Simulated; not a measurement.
# ZrCl (quartet): trial inputs and their diagnosis

2 inputs are run for ZrCl (quartet) as typed; the log has to tell whether the result can be used and what must change.

Computed with an electronic-structure code, Gaussian basis. Level: the settings change from run to run.

25 further runs of the same task are left out: 11 for a known fault of the program, 4 that didn't finish, 10 set aside as unsound or not needed.

**1. The geometry**

The geometry is a PBE0/def2-TZVP stationary point (not a proven minimum). No spin-orbit coupling is included. Elements past krypton take def2 core potentials.

2 atoms, charge 0, spin multiplicity 4.

Atoms are counted from 1 here; the program's logs count them from 0.

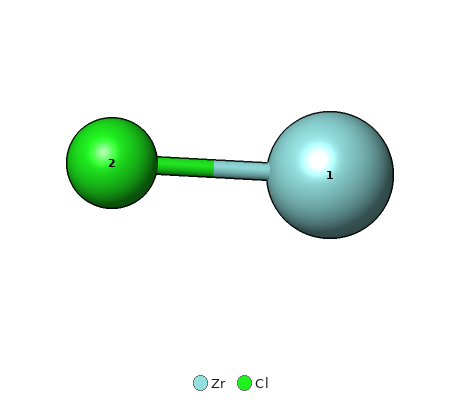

The geometry (zirconium light teal, chlorine green); atoms are numbered from 1 in the order of the file.

Coordinates:

```xyz
2
ClZr
Zr    0.0000    0.0000    0.0000
Cl    0.0000    0.0000    2.3446
```

**2. Attempt 1**

Input file in.yaml:

```yaml
crystal:
  periodic: [false, false, false]
  atoms:
    - {symbol: Zr, position_ang: [0.000000, 0.000000, 0.000000]}
    - {symbol: Cl, position_ang: [0.000000, 0.000000, 2.344575]}
basis:
  gaussian: {orbitals: def2-SVP, fitting: {mean_field: def2-universal-jkfit}}
magnetization: {spin_polarized: false, initial_magnetization: 3}
correlation: {method: mp2, frozen_orbitals: {Zr: 20}}
output: {forces: true}
```

Started as:

```
$ dft run in.yaml --threads 1 --pin off --events-out ev --progress --plain --max-ram 2393MiB
```

The program printed:

```text
Functional definition: HF
  name "HF"
  cite "Fock, Z. Phys. 61, 126 (1930) doi:10.1007/BF01340294"
  parent pbe
  exchange = exact_x
  correlation = 0
Error: "frozen_orbitals" has no count for Cl
```

Run time: 0.03 s. Hardware: 1 thread of Arm Neoverse V1, shared host.

What is wrong: The run was refused. The frozen-orbital counts are incomplete or too large. To mend it, leave frozen_orbitals out, or give each element a count that its core has.

**3. Attempt 2**

Input file in.yaml:

```yaml
crystal:
  periodic: [false, false, false]
  atoms:
    - {symbol: Zr, position_ang: [0.000000, 0.000000, 0.000000]}
    - {symbol: Cl, position_ang: [0.000000, 0.000000, 4.430543]}
basis:
  gaussian: {orbitals: def2-mTZVP}
magnetization: {spin_polarized: false, initial_magnetization: 3}
hamiltonian: {xc: hf}
accuracy: high
scf: {lower_state_search: off}
output: {forces: true, orbitals: {seedname: orbitals}}
```

The command is unchanged.

The program printed, shortened:

```text
Functional definition: HF
  name "HF"
  cite "Fock, Z. Phys. 61, 126 (1930) doi:10.1007/BF01340294"
  parent pbe
[...]
986 factors; integrals over basis functions are off by at most 8.3e-9 eV
[...]
mean field -13767.30863569 eV, -505.9392605446 hartree, gradient 2.8e-8 eV, S^2 3.750000; 0 other end points of the search recorded, 0 dependent functions left out
[...]
reference -13767.30863569 eV, -505.9392605446 hartree; 16, 13 occupied and 39, 42 virtual orbitals, 986 factors
Total energy: -13767.30863569 eV, -505.9392605446 hartree
Atom 0 at     0.000000     0.000000     0.000000 Å, force    -0.000000     0.000000     1.126710 eV/Å
Atom 1 at     0.000000     0.000000     4.430543 Å, force     0.000000    -0.000000    -1.126710 eV/Å
Dipole moment:     0.000000     0.000000    -3.509945 e Å
Checks for a lower state left out: stability, starts, cluster_reference, orbital_swaps, neighbouring_geometries, increment
```

Wall time 1.4 s (1 thread of Arm Neoverse V1, shared host).

Diagnosis: The run converged, which proves nothing about the input. The coordinates are scaled by the bohr-ångström factor. The shortest distance is 4.43 Å, against 2.34 Å in the geometry of step 1. Its energy belongs to another geometry. To mend it, restore the coordinates in ångström.

**4. Summary**

```csv
attempt,level,ended,cause,time
1,MP2 on ROHF/def2-SVP,refused,the frozen-orbital counts are incomplete or too large,0.03 s
2,HF/def2-mTZVP,converged,the coordinates are scaled by the bohr-ångström factor,1.4 s
```

1 refused, 1 converged. The input that converges on a wrong geometry or spin is the dangerous one: no error points at it, so geometry and ⟨S²⟩ have to be checked.
